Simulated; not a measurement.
# What a zero-field muon signal says of the site in KCaF3

Positive muons stop in KCaF3. The zero-field polarisation below is simulated for a site relaxed by PBE, from the dipoles of the nearest spin-1/2 nuclei alone.

Zero field, powder, muon with the nuclei of the cluster table alone, static positions. The muon polarisation, P(t) by time:

```tsv
time (μs)	muon polarisation, P(t)
0	1
1	0.140
2	0.680
3	0.288
4	0.276
5	0.610
6	0.150
7	0.778
8	0.198
9	0.594
10	0.339
11	0.449
12	0.544
13	0.502
14	0.496
15	0.357
```

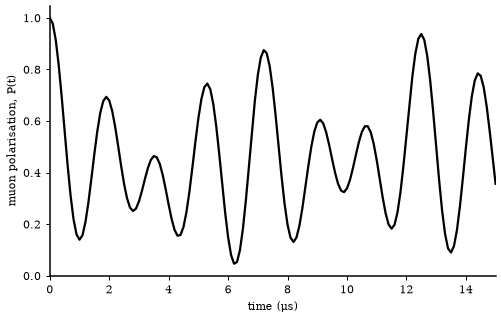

Muon polarisation, P(t) against time.

**Question.** Which nuclei are coupled to the muon, and how far away are they?

The cluster is ¹⁹F at 1.14 Å and ¹⁹F at 1.16 Å. The muon's nearest atoms: F 1.14 Å, F 1.16 Å, Ca 2.36 Å, K 2.65 Å. Other geometries may fit nearly as well.

Run time: 2.5 min on 2 threads of Arm Neoverse V1, shared host (relaxation of atoms and fields at the nuclei, PBE, K4Ca4HF12, 21 atoms, charge +1, k-mesh 2×2×2, cutoff 420 eV).

[Logs are printed without paths, hosts, clocks, repeated set-up lines and the standing remarks that a program may print on its own settings, such as how far it seeks lower states.]

[Hosts, paths, dates, database ids (printed as entryN), source tags and the programs' standing remarks are cut or masked in the printed files.]
